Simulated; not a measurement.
# N-butyl-N-methylpyrrolidinium dicyanamide (C₁₁H₂₀N₄): one molecule under many settings

Aim: run N-butyl-N-methylpyrrolidinium dicyanamide (C₁₁H₂₀N₄) under a spread of inputs, and see what each costs and gives.

The runs use an electronic-structure code, Gaussian basis; the settings change from run to run.

1 further run of the same task is left out (it didn't finish).

## Step 1: The geometry

The geometry comes from an earlier relaxation with PBE-D4/def2-SVP; it is a stationary point, not always the lowest conformer.

SMILES `CCCC[N+]1(C)CCCC1.N#C[N-]C#N`, 35 atoms, charge 0, spin multiplicity 1.

Atoms are counted from 1 here; the program's logs count them from 0.

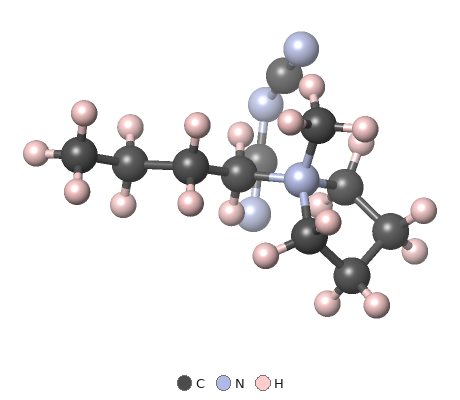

The structure; carbon dark grey, nitrogen light blue, hydrogen pink.

## Step 2: BLYP/6-31G*

Set apart from the defaults: density fitting with cc-pVTZ-jkfit, D4 dispersion, the search for lower states set to full.

in.yaml reads:

```yaml
crystal:
  periodic: [false, false, false]
  atoms:
    - {symbol: C, position_ang: [4.206935, 0.593530, -0.687513]}
    - {symbol: C, position_ang: [2.958549, -0.184872, -0.271712]}
    - {symbol: C, position_ang: [1.668218, 0.640419, -0.402792]}
    - {symbol: C, position_ang: [0.473257, -0.185721, 0.051100]}
    - {symbol: N, position_ang: [-0.888426, 0.482926, -0.072857]}
    - {symbol: C, position_ang: [-0.929841, 1.727908, 0.768133]}
    - {symbol: C, position_ang: [-1.983518, -0.483593, 0.425915]}
    - {symbol: C, position_ang: [-3.155828, -0.262687, -0.515320]}
    - {symbol: C, position_ang: [-2.447589, -0.117712, -1.866412]}
    - {symbol: C, position_ang: [-1.253889, 0.778696, -1.535860]}
    - {symbol: H, position_ang: [4.146704, 0.926041, -1.745950]}
    - {symbol: H, position_ang: [5.119342, -0.027038, -0.584507]}
    - {symbol: H, position_ang: [4.347468, 1.500188, -0.061479]}
    - {symbol: H, position_ang: [2.864403, -1.109667, -0.882680]}
    - {symbol: H, position_ang: [3.059721, -0.531818, 0.780017]}
    - {symbol: H, position_ang: [1.558625, 0.976356, -1.458597]}
    - {symbol: H, position_ang: [1.767581, 1.559491, 0.213748]}
    - {symbol: H, position_ang: [0.569042, -0.426107, 1.126402]}
    - {symbol: H, position_ang: [0.399005, -1.149182, -0.491446]}
    - {symbol: H, position_ang: [-0.662691, 1.435614, 1.809131]}
    - {symbol: H, position_ang: [-1.956454, 2.135739, 0.735760]}
    - {symbol: H, position_ang: [-0.224442, 2.471282, 0.356870]}
    - {symbol: H, position_ang: [-1.579533, -1.513481, 0.324160]}
    - {symbol: H, position_ang: [-2.150092, -0.278418, 1.498879]}
    - {symbol: H, position_ang: [-3.728617, 0.654882, -0.261166]}
    - {symbol: H, position_ang: [-3.859593, -1.115923, -0.479259]}
    - {symbol: H, position_ang: [-2.100331, -1.110292, -2.218945]}
    - {symbol: H, position_ang: [-3.076875, 0.322928, -2.663618]}
    - {symbol: H, position_ang: [-1.515258, 1.851619, -1.598884]}
    - {symbol: H, position_ang: [-0.366828, 0.603696, -2.169247]}
    - {symbol: N, position_ang: [-0.420130, -0.062328, 3.370209]}
    - {symbol: C, position_ang: [-0.257833, -1.227911, 3.173627]}
    - {symbol: N, position_ang: [-0.076728, -2.503832, 2.960471]}
    - {symbol: C, position_ang: [-0.195422, -2.973841, 1.740793]}
    - {symbol: N, position_ang: [-0.308942, -3.396893, 0.633008]}
basis:
  gaussian: {orbitals: "6-31G*", fitting: {mean_field: cc-pVTZ-jkfit}}
hamiltonian: {xc: {name: BLYP}, dispersion: d4}
scf: {lower_state_search: full}
output: {forces: true}
```

The run is started by

```sh
$ dft run in.yaml --threads 2 --pin off --events-out ev --progress --plain --max-ram 22528MiB --backend cuda --devices 0, --max-vram 18GiB
```

What it wrote:

```text
Functional definition: BLYP
  name "BLYP"
  cite "Becke, Phys. Rev. A 38, 3098 (1988) doi:10.1103/PhysRevA.38.3098"
  cite "Lee, Yang & Parr, Phys. Rev. B 37, 785 (1988) doi:10.1103/PhysRevB.37.785"
  parameter beta = 0.0042
  parameter a = 0.04918
  parameter b = 0.132
  parameter c = 0.2533
  parameter d = 0.349
  exchange = b88_x(beta = beta)
  correlation = lyp_c(a = a, b = b, c = c, d = d)
1785 factors; integrals over basis functions are off by at most 1.9e-1 eV
mean field evaluation 1: about -17653.7090 eV, gradient 1.1e2 eV
mean field evaluation 2: about -17653.7125 eV, gradient 1.1e2 eV
mean field evaluation 4: about -17666.5721 eV, gradient 8.4e1 eV
mean field evaluation 8: about -17682.8289 eV, gradient 1.3e0 eV
mean field evaluation 16: about -17682.8326 eV, gradient 8.5e-4 eV
mean field -17682.83263827 eV, -649.8321136020 hartree, gradient 3.5e-5 eV, S^2 0.000000; 0 other end points of the search recorded, 0 dependent functions left out
the calculation of the forces begins
reference -17682.83310673 eV, -649.8321308174 hartree; 57, 57 occupied and 208, 208 virtual orbitals, 1785 factors
Total energy: -17685.03470272 eV, -649.9130379778 hartree
Atom 0 at     4.206935     0.593530    -0.687513 Å, force     0.385740     0.263971    -0.131393 eV/Å
Atom 1 at     2.958549    -0.184872    -0.271712 Å, force    -0.027503    -0.556834     0.202897 eV/Å
Atom 2 at     1.668218     0.640419    -0.402792 Å, force    -0.004115     0.549616    -0.199548 eV/Å
Atom 3 at     0.473257    -0.185721     0.051100 Å, force     0.203589    -0.649209     0.330145 eV/Å
Atom 4 at    -0.888426     0.482926    -0.072857 Å, force     0.020579     0.000601    -0.037356 eV/Å
Atom 5 at    -0.929841     1.727908     0.768133 Å, force     0.012558     0.469358     0.423020 eV/Å
Atom 6 at    -1.983518    -0.483593     0.425915 Å, force    -0.026845    -0.544775     0.589465 eV/Å
Atom 7 at    -3.155828    -0.262687    -0.515320 Å, force    -0.562262    -0.003031     0.138845 eV/Å
Atom 8 at    -2.447589    -0.117712    -1.866412 Å, force    -0.157599    -0.216782    -0.518680 eV/Å
Atom 9 at    -1.253889     0.778696    -1.535860 Å, force     0.285497     0.427640    -0.504659 eV/Å
Atom 10 at     4.146704     0.926041    -1.745950 Å, force     0.003853    -0.062827     0.185265 eV/Å
Atom 11 at     5.119342    -0.027038    -0.584507 Å, force    -0.158902     0.099230    -0.015001 eV/Å
Atom 12 at     4.347468     1.500188    -0.061479 Å, force    -0.031964    -0.164146    -0.108243 eV/Å
Atom 13 at     2.864403    -1.109667    -0.882680 Å, force     0.025652     0.175861     0.092678 eV/Å
Atom 14 at     3.059721    -0.531818     0.780017 Å, force    -0.005887     0.081469    -0.191391 eV/Å
Atom 15 at     1.558625     0.976356    -1.458597 Å, force     0.032892    -0.054712     0.197256 eV/Å
Atom 16 at     1.767581     1.559491     0.213748 Å, force    -0.015307    -0.173992    -0.121300 eV/Å
Atom 17 at     0.569042    -0.426107     1.126402 Å, force    -0.011718     0.074014    -0.301256 eV/Å
Atom 18 at     0.399005    -1.149182    -0.491446 Å, force     0.028191     0.249068     0.099878 eV/Å
Atom 19 at    -0.662691     1.435614     1.809131 Å, force    -0.066185     0.135303    -0.311279 eV/Å
Atom 20 at    -1.956454     2.135739     0.735760 Å, force     0.190104    -0.077479    -0.000298 eV/Å
Atom 21 at    -0.224442     2.471282     0.356870 Å, force    -0.152065    -0.146466     0.083344 eV/Å
Atom 22 at    -1.579533    -1.513481     0.324160 Å, force    -0.134084     0.298326     0.031599 eV/Å
Atom 23 at    -2.150092    -0.278418     1.498879 Å, force     0.034304    -0.050686    -0.273593 eV/Å
Atom 24 at    -3.728617     0.654882    -0.261166 Å, force     0.100513    -0.149874    -0.047181 eV/Å
Atom 25 at    -3.859593    -1.115923    -0.479259 Å, force     0.132861     0.149751    -0.010037 eV/Å
Atom 26 at    -2.100331    -1.110292    -2.218945 Å, force    -0.059059     0.174832     0.056011 eV/Å
Atom 27 at    -3.076875     0.322928    -2.663618 Å, force     0.113476    -0.066807     0.144425 eV/Å
Atom 28 at    -1.515258     1.851619    -1.598884 Å, force     0.052211    -0.213364     0.015174 eV/Å
Atom 29 at    -0.366828     0.603696    -2.169247 Å, force    -0.213542     0.031201     0.148928 eV/Å
Atom 30 at    -0.420130    -0.062328     3.370209 Å, force    -0.022664     0.258824     0.130125 eV/Å
Atom 31 at    -0.257833    -1.227911     3.173627 Å, force    -0.062010     0.162852    -0.119847 eV/Å
Atom 32 at    -0.076728    -2.503832     2.960471 Å, force     0.137229    -0.374746     0.437910 eV/Å
Atom 33 at    -0.195422    -2.973841     1.740793 Å, force    -0.050846     0.044648    -0.196661 eV/Å
Atom 34 at    -0.308942    -3.396893     0.633008 Å, force     0.003310    -0.140835    -0.219242 eV/Å
Dipole moment:    -0.385944     1.594387    -1.687318 e Å
```

It took 4.7 s on 1 × H100 (card shared with other runs) with 2 threads of AMD EPYC 7R13, shared host.

Largest force 0.803 eV/Å, dipole 11.30 D.

## Step 3: revPBE/def2-SVP

Options: atoms shaken by 0.08 Å, D3(BJ) with three-body dispersion, the search for lower states set to off.

in.yaml reads:

```yaml
crystal:
  periodic: [false, false, false]
  atoms:
    - {symbol: C, position_ang: [4.199406, 0.671018, -0.784335]}
    - {symbol: C, position_ang: [2.960405, -0.034715, -0.280110]}
    - {symbol: C, position_ang: [1.667389, 0.711185, -0.308292]}
    - {symbol: C, position_ang: [0.467819, -0.171872, 0.214142]}
    - {symbol: N, position_ang: [-0.971279, 0.508917, -0.090846]}
    - {symbol: C, position_ang: [-1.111006, 1.694737, 0.781812]}
    - {symbol: C, position_ang: [-1.967568, -0.452837, 0.458983]}
    - {symbol: C, position_ang: [-3.102594, -0.240762, -0.520041]}
    - {symbol: C, position_ang: [-2.226989, -0.119917, -1.965203]}
    - {symbol: C, position_ang: [-1.318212, 0.782803, -1.581233]}
    - {symbol: H, position_ang: [4.175716, 0.866860, -1.750495]}
    - {symbol: H, position_ang: [5.096144, 0.093966, -0.501421]}
    - {symbol: H, position_ang: [4.481382, 1.392059, 0.070937]}
    - {symbol: H, position_ang: [2.788502, -1.237588, -0.790882]}
    - {symbol: H, position_ang: [3.179066, -0.518482, 0.704013]}
    - {symbol: H, position_ang: [1.555837, 0.887442, -1.531861]}
    - {symbol: H, position_ang: [1.910339, 1.347176, 0.152760]}
    - {symbol: H, position_ang: [0.607948, -0.454898, 1.080198]}
    - {symbol: H, position_ang: [0.348526, -1.074726, -0.483459]}
    - {symbol: H, position_ang: [-0.661610, 1.445341, 1.763485]}
    - {symbol: H, position_ang: [-1.879250, 2.007877, 0.797392]}
    - {symbol: H, position_ang: [-0.204465, 2.476278, 0.342768]}
    - {symbol: H, position_ang: [-1.566556, -1.672981, 0.304578]}
    - {symbol: H, position_ang: [-1.957736, -0.232144, 1.443081]}
    - {symbol: H, position_ang: [-3.602393, 0.637555, -0.274794]}
    - {symbol: H, position_ang: [-3.883504, -1.181042, -0.584953]}
    - {symbol: H, position_ang: [-2.053267, -1.103700, -2.288818]}
    - {symbol: H, position_ang: [-3.006678, 0.318054, -2.770908]}
    - {symbol: H, position_ang: [-1.561591, 1.772790, -1.595406]}
    - {symbol: H, position_ang: [-0.327967, 0.682812, -2.144628]}
    - {symbol: N, position_ang: [-0.375127, -0.018545, 3.203313]}
    - {symbol: C, position_ang: [-0.159748, -1.210404, 3.129499]}
    - {symbol: N, position_ang: [-0.074116, -2.523801, 2.860046]}
    - {symbol: C, position_ang: [-0.355275, -3.059846, 1.654290]}
    - {symbol: N, position_ang: [-0.308899, -3.395388, 0.818357]}
basis:
  gaussian: {orbitals: def2-SVP}
hamiltonian: {xc: {name: revPBE}, dispersion: d3bjatm}
scf: {lower_state_search: off}
output: {forces: true}
```

Launched as before.

What it wrote:

```text
Functional definition: revPBE
  name "revPBE"
  cite "Zhang & Yang, Phys. Rev. Lett. 80, 890 (1998) doi:10.1103/PhysRevLett.80.890"
  cite "Perdew, Burke & Ernzerhof, Phys. Rev. Lett. 77, 3865 (1996) doi:10.1103/PhysRevLett.77.3865"
  parameter kappa = 1.245
  parameter beta = 0.06672455060314922
  exchange = pbe_x(kappa = kappa, mu = beta*pi^2/3)
  correlation = pbe_c(beta = beta)
these checks for a lower state are left out or cut short: stability, starts, cluster_reference, orbital_swaps, neighbouring_geometries, increment
3586 factors; their error is unknown
mean field evaluation 1: about -17619.7890 eV, gradient 1.2e2 eV
mean field evaluation 2: about -17573.3901 eV, gradient 1.8e2 eV
mean field evaluation 4: about -17652.1239 eV, gradient 2.9e1 eV
mean field evaluation 8: about -17653.9193 eV, gradient 4.2e-1 eV
mean field evaluation 16: about -17653.7291 eV, gradient 3.7e-3 eV
mean field -17653.72910863 eV, -648.7625786148 hartree, gradient 9.4e-6 eV, S^2 0.000000; 0 other end points of the search recorded, 0 dependent functions left out
the calculation of the forces begins
reference -17653.72917569 eV, -648.7625810790 hartree; 57, 57 occupied and 253, 253 virtual orbitals, 3586 factors
Total energy: -17656.48452605 eV, -648.8638383372 hartree
Atom 0 at     4.199406     0.671018    -0.784335 Å, force     0.767292    -1.250846     7.549354 eV/Å
Atom 1 at     2.960405    -0.034715    -0.280110 Å, force     0.450560    -6.290347    -0.537699 eV/Å
Atom 2 at     1.667389     0.711185    -0.308292 Å, force    -6.859872   -17.765249   -14.710840 eV/Å
Atom 3 at     0.467819    -0.171872     0.214142 Å, force    -1.050479     3.530268   -13.361737 eV/Å
Atom 4 at    -0.971279     0.508917    -0.090846 Å, force     2.323155    -0.822061     2.006090 eV/Å
Atom 5 at    -1.111006     1.694737     0.781812 Å, force    23.455755    -5.016747    -1.646748 eV/Å
Atom 6 at    -1.967568    -0.452837     0.458983 Å, force     0.754349    -4.870002    -5.312789 eV/Å
Atom 7 at    -3.102594    -0.240762    -0.520041 Å, force    -0.373092    -4.640522    -1.789295 eV/Å
Atom 8 at    -2.226989    -0.119917    -1.965203 Å, force   -10.021357    -1.712872    -0.717938 eV/Å
Atom 9 at    -1.318212     0.782803    -1.581233 Å, force     8.399581     0.726237     1.554853 eV/Å
Atom 10 at     4.175716     0.866860    -1.750495 Å, force     0.133899     2.002044    -5.160991 eV/Å
Atom 11 at     5.096144     0.093966    -0.501421 Å, force     0.071655    -1.027509    -0.791391 eV/Å
Atom 12 at     4.481382     1.392059     0.070937 Å, force    -0.793905     0.793683    -1.724496 eV/Å
Atom 13 at     2.788502    -1.237588    -0.790882 Å, force     0.467992     3.100828     0.434309 eV/Å
Atom 14 at     3.179066    -0.518482     0.704013 Å, force    -0.138154     0.842564     0.360085 eV/Å
Atom 15 at     1.555837     0.887442    -1.531861 Å, force    -0.144063     0.417911     2.984496 eV/Å
Atom 16 at     1.910339     1.347176     0.152760 Å, force     4.931113    18.246703    12.131741 eV/Å
Atom 17 at     0.607948    -0.454898     1.080198 Å, force     0.644776    -2.677820     9.923278 eV/Å
Atom 18 at     0.348526    -1.074726    -0.483459 Å, force     0.572267     0.747935     0.927491 eV/Å
Atom 19 at    -0.661610     1.445341     1.763485 Å, force    -0.568691    -0.288911     0.236102 eV/Å
Atom 20 at    -1.879250     2.007877     0.797392 Å, force   -19.476501     8.079571     0.183259 eV/Å
Atom 21 at    -0.204465     2.476278     0.342768 Å, force    -2.802751    -1.435208     0.977861 eV/Å
Atom 22 at    -1.566556    -1.672981     0.304578 Å, force    -0.833853     3.365117     0.454685 eV/Å
Atom 23 at    -1.957736    -0.232144     1.443081 Å, force    -0.890383     0.480811     4.136477 eV/Å
Atom 24 at    -3.602393     0.637555    -0.274794 Å, force    -1.582891     2.259383     0.120497 eV/Å
Atom 25 at    -3.883504    -1.181042    -0.584953 Å, force     1.654990     2.212230     0.281426 eV/Å
Atom 26 at    -2.053267    -1.103700    -2.288818 Å, force     1.181735    -1.808117    -0.461850 eV/Å
Atom 27 at    -3.006678     0.318054    -2.770908 Å, force     1.514869    -0.756602     1.401247 eV/Å
Atom 28 at    -1.561591     1.772790    -1.595406 Å, force    -1.156362     3.317961    -0.234708 eV/Å
Atom 29 at    -0.327967     0.682812    -2.144628 Å, force    -0.679521     0.345292     0.525871 eV/Å
Atom 30 at    -0.375127    -0.018545     3.203313 Å, force     0.642844    -1.154487     0.547542 eV/Å
Atom 31 at    -0.159748    -1.210404     3.129499 Å, force    -1.103623    -1.413822    -1.736141 eV/Å
Atom 32 at    -0.074116    -2.523801     2.860046 Å, force    -0.407864     1.825334     1.404135 eV/Å
Atom 33 at    -0.355275    -3.059846     1.654290 Å, force    -1.777300    30.898287    74.439516 eV/Å
Atom 34 at    -0.308899    -3.395388     0.818357 Å, force     2.693831   -30.261038   -74.393694 eV/Å
Dipole moment:    -0.375279     1.448817    -1.814829 e Å
Checks for a lower state left out: stability, starts, cluster_reference, orbital_swaps, neighbouring_geometries, increment
```

Run time: 3.9 s. Hardware: 1 × H100 (card shared with other runs) with 2 threads of AMD EPYC 7R13, shared host.

Largest force 80.617 eV/Å, dipole 11.30 D.

[end of part 1 of 2]
